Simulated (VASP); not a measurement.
# Where the states of SnO₂ lie

Cassiterite (SnO₂) in the tetragonal space group P4₂/mnm, with a = 4.730 Å and c = 3.196 Å. Calculated in VASP with the LDA functional (6 × 6 × 9 k-points). The curves are smoothed (Gaussian, σ = 0.1 eV). Projections count the spheres around the atoms, so they don't add up to the total; percentages are shares of the projected part. Zero is the top of the valence band.

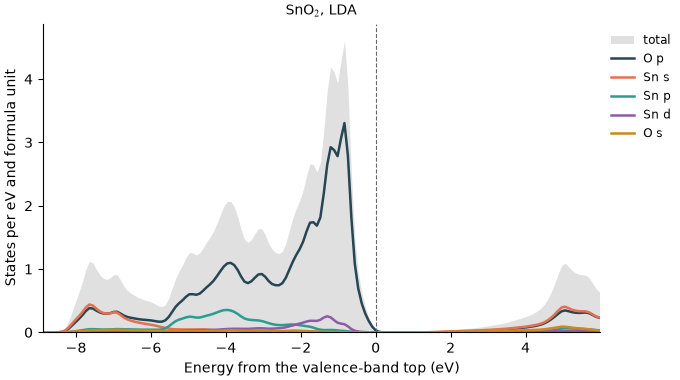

## Exercises

1. What are the lowest empty states made of?
2. Where in the plot is the highest peak of filled states, and what makes it?
3. What are the highest filled states made of?

## Answers

1. A mix of Sn s (48 %), O p (24 %) and O s (24 %), counted over 1.5 eV from the edge.
2. Near −0.8 eV; nearly all O p (95 %).
3. Nearly all O p (96 %), counted over the uppermost 1 eV.

LDA as a rule gives too small a gap.

Cost of the run (VASP, SCF and DOS, LDA, SnO2, 6 atoms, k-mesh 6×6×9, cutoff 520 eV): 46 s of wall time on 4 MPI ranks of AMD EPYC 7R43 (Zen 3), shared host.
